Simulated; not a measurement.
# Relaxation around Ca on the Al site in AlN

Ca on the Al site in AlN, a crystal with space group P6₃mc: charge state +1, in a supercell of 72 atoms whose total spin moment was set to 2 μB. The atoms were relaxed with r²SCAN.

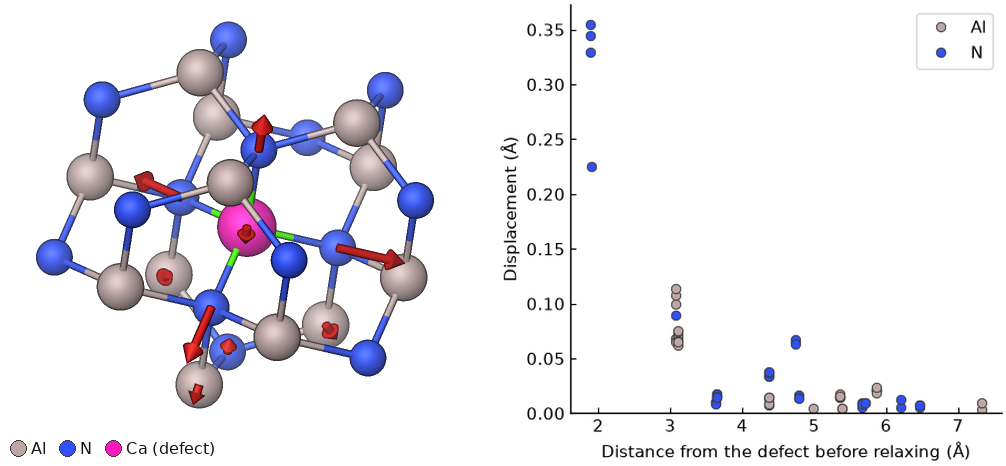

Left: the surroundings of the defect before relaxing, with arrows 4 times as long as the displacements. Right: how far each other atom moves.

The nearest neighbours of the Ca atom are four N. Their distance from it grows from 1.89 to 2.21 Å on average. Ca itself leaves the site's centre by 0.10 Å. The largest displacement of another atom is 0.36 Å; beyond 4.7 Å, half the shortest distance between a defect and its periodic image, no atom moves by more than 0.07 Å.

Measured cost: 7.9 min on 4 threads of Intel Xeon Platinum 8259CL at 2.50GHz (Skylake/Cascade Lake), shared host (relaxation of atoms, r2SCAN, spin-polarised, CaAl35N36, 72 atoms, charge +1, k-mesh 1×1×1, cutoff 500 eV).
